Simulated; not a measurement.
In doubt: masses and optical values from hybrid runs of this build are listed as unsure (in some of the runs), which bears on the screening that GW takes from such a start.

System: LiBH4 (Ama2).

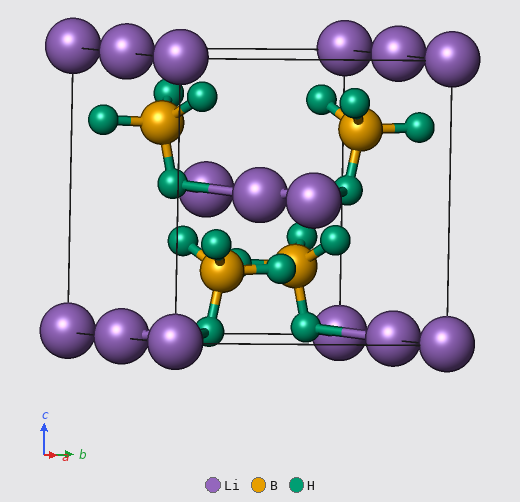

The structure (lithium purple, boron orange, hydrogen teal). Bonds to atoms that aren't drawn are left out. Some periodic images of atoms are drawn too.

The structure is orthorhombic, space group Ama2 (No. 40). The conventional cell has a = 6.395 Å, b = 5.632 Å, c = 5.579 Å, α = 90.00°, β = 90.00°, γ = 90.00°. Nearest to Li lie 8 H at 2.04 to 2.24 Å and 4 B at 2.52 to 2.58 Å. B has 4 H at 1.22 to 1.23 Å and 4 Li at 2.52 to 2.58 Å nearest. Nearest to H lie 1 B at 1.23 Å and 3 H at 1.98 to 2.03 Å and 1 Li at 2.09 Å. Nearest to H lie 1 B at 1.22 Å. Nearest to H lie 1 B at 1.22 Å and 4 H at 1.92 to 2.06 Å and 2 Li at 2.04 Å. Farther neighbours are not listed.

```
Li B H
1.0
     6.39517    0.00000    0.00000
     0.00000    2.81584    2.78950
     0.00000   -2.81584    2.78950
Li B H
2 2 8
Direct
  0.50000 0.00548 0.00548
  0.00000 0.00548 0.00548
  0.75000 0.51475 0.98126
  0.25000 0.98126 0.51475
  0.59484 0.52733 0.16323
  0.40516 0.16323 0.52733
  0.90516 0.52733 0.16323
  0.09484 0.16323 0.52733
  0.75000 0.73891 0.77324
  0.25000 0.77324 0.73891
  0.75000 0.25641 0.81095
  0.25000 0.81095 0.25641
```

The cell and positions are those that the Materials Project relaxed with its own functionals (PBE, PBE+U or r2SCAN), kept fixed. PAW set soft_2, made with PBE.

Gaps computed with an electronic-structure code without a self-energy: HSE06 6.60 eV, r2SCAN 5.79 eV and PBE0 7.33 eV.

**Question.** Estimate the G0W0@HSE06 gap with 2×4×4 mesh, 419 empty bands, screening to 150 eV, default PAW files.

About 8.66 eV: on its mesh the run moves the gap from 6.61 eV by +2.06 eV. Among the scalar-relativistic levels given, PBE0 is nearest (−1.33 eV). Bands and cutoff are finite, so the gap is not at the basis limit. The miss can reach some tenths of an eV and take either sign; the mesh is an error of its own. The 2×4×4 mesh is coarse for this cell (its supercell is 13 Å along the shortest edge). The RPA ε∞ on it, from the HSE06 start, is 2.19 and 2.20; such meshes misread the long-range screening, most where the gap is narrow.

Wall times in the study that this comes from, which may hold more runs than are used here (LiBH4, 12 atoms), all on 1 × NVIDIA H100 80GB HBM3 (shared by up to 3 runs) with 3 threads of AMD EPYC 7R13 (Zen 3), shared host:

| run | level | k-mesh | cutoff | empty bands | screening cutoff | frequencies | wall time |
| --- | --- | --- | --- | --- | --- | --- | --- |
| SCF and bands | HSE06 | 2×4×4 | 420 eV | – | – | – | 12 s |
| SCF and bands | r2SCAN | 4×6×6 | 500 eV | – | – | – | 2.7 s |
| G0W0 | HSE06 | 2×4×4 | 420 eV | 419 | 150 eV | contour deformation | 43 s |
| SCF and bands | PBE0 | 2×4×4 | 420 eV | – | – | – | 21 s |

[Paths, hosts, dates, memory and timing lines, banners, echoed tables and standing remarks are left out of the program output.]

[Logs are printed without paths, hosts, clocks, repeated set-up lines and the standing remarks that a program may print on its own settings, such as how far it seeks lower states.]

[Runs of the session that timed out or met a known fault of the program may be left out.]

[Cells called generated may have been cut or substituted from an entry of the Crystallography Open Database or the Materials Project.]

[Hosts, paths, dates, database ids (printed as entryN), source tags and the programs' standing remarks are cut or masked in the printed files.]
